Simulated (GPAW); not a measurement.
# Spectral function of monolayer HfSeS

A single sheet of HfSeS, cut from the crystal (space group P3m1), with relaxed atoms (a = 3.702 Å in the plane). On the left, the states along lines of the zone; on the right, cuts at fixed wave vector, each scaled to its own maximum. Taken from an LDA calculation by GPAW (a plane-wave cutoff of 420 eV and 12 × 12 × 1 k-points). Zero is the highest filled state on the path.

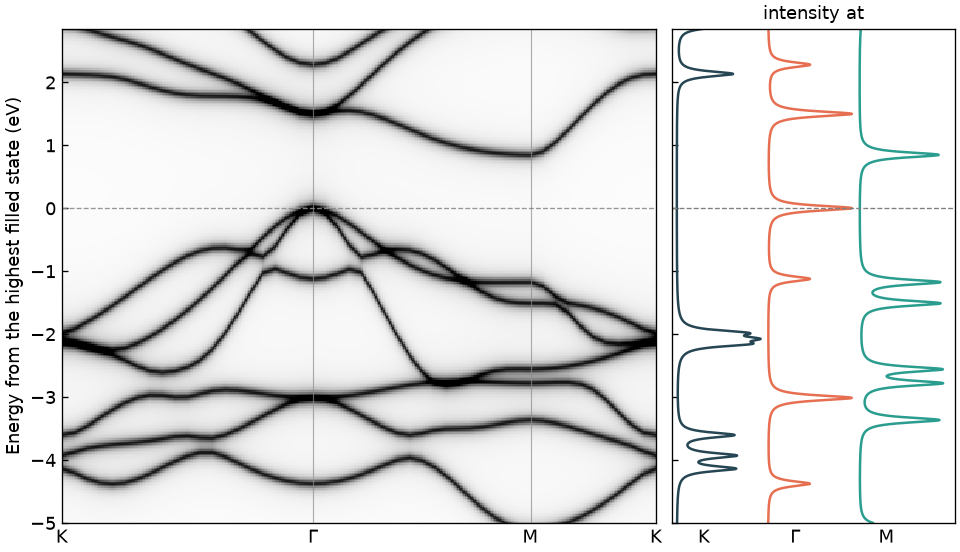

## Exercises

1. At which energies does the curve at Γ peak, counting down from zero?
2. Is this a metal or does it have a gap?

## Answers

1. At 0.00 and −1.12 eV (and deeper ones).
2. The highest filled state on the path lies at Γ, the lowest empty one at M: an indirect gap of 0.85 eV, with 1.50 eV for the smallest vertical step, at Γ.

For this picture levels are drawn 100 meV wide (full width at half height), and joined by number between the computed points, so a crossing can look like a narrow gap; dark means much weight. Kohn–Sham levels stand in for the energies that photoemission would measure, and matrix elements, which fade or hide some bands in a real spectrum, are left out. Photoemission itself sees only the part below zero. Whether HfSeS takes this crystal structure at room conditions isn't tested here. Gaps from this functional are too small as a rule. Spin–orbit coupling is left out; with Hf it would split and shift some states.

The run (GPAW, SCF and bands, LDA, HfSeS, 3 atoms, k-mesh 12×12×1, cutoff 420 eV) took 74 s on 4 MPI ranks of Arm Neoverse V1, shared host.
